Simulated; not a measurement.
# Zone-centre vibrations of KF

KF, cubic, space group Pm3̄m (No. 221), with a = 3.176 Å. The modes were computed with PBEsol by density-functional perturbation theory on 4 × 4 × 4 wavevectors (a plane-wave cutoff of 420 eV and 8 × 8 × 8 k-points), at the computed lattice constants. Each line is drawn with a width of 4 cm⁻¹, chosen for the plot; the lines are those of transverse modes, and the longitudinal ones of polar modes lie higher.

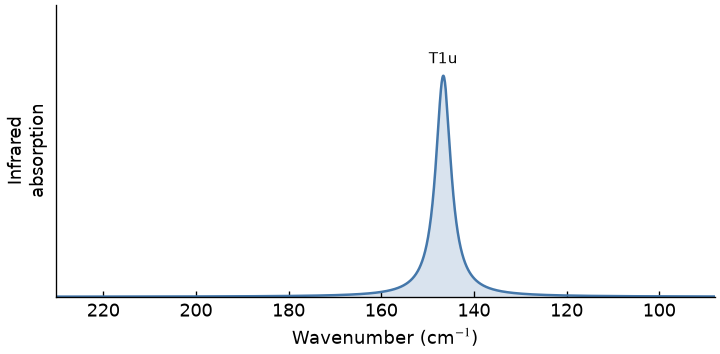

With two atoms in the primitive cell there are 3 optical modes. The two transverse ones lie at 146.6 cm⁻¹; the longitudinal one is lifted by its electric field. The crystal has a centre of inversion, so no mode shows in both spectra. The vibrations raise the dielectric constant from 2.22 (electrons alone) to 10.04. By the Lyddane–Sachs–Teller relation the longitudinal partner of the single infrared mode then lies at 311 cm⁻¹.

KF normally takes another structure (Fm3̄m).

The run (DFPT phonons and Raman tensors, PBEsol, KF, 2 atoms, k-mesh 8×8×8, cutoff 420 eV, q-mesh 4×4×4) took 2.3 min on 4 threads of Arm Neoverse V2, overloaded host.
